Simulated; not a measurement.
# BP: vibrational heat capacity

BP (space group F4̄3m, No. 216), a = 4.548 Å. The phonons behind the curve were computed with PBE by density-functional perturbation theory on 4 × 4 × 4 wavevectors (a plane-wave cutoff of 420 eV and 12 × 12 × 12 k-points), at the computed lattice constants.

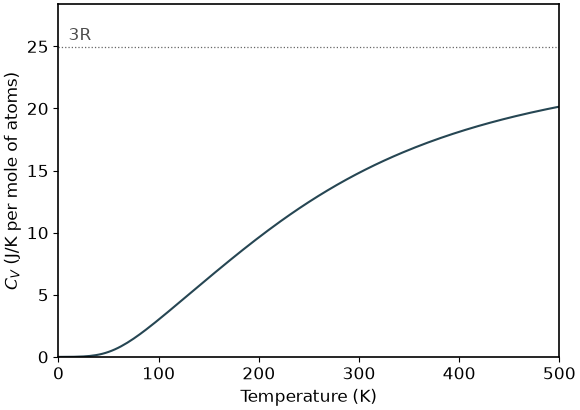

At 300 K the heat capacity is 14.8 J/K per mole of atoms, 59 % of the classical 3R = 24.9. It passes half of the classical value at 250 K. The highest phonon frequency is 805 cm⁻¹, which corresponds to 1158 K: far below that temperature the stiffest modes are hardly excited. All of this is harmonic, at constant volume.

Measured cost: 62 s on 2 threads of Intel Xeon 6975P-C (Granite Rapids), shared host (DFPT phonons, PBE, BP, 2 atoms, k-mesh 12×12×12, cutoff 420 eV, q-mesh 4×4×4).
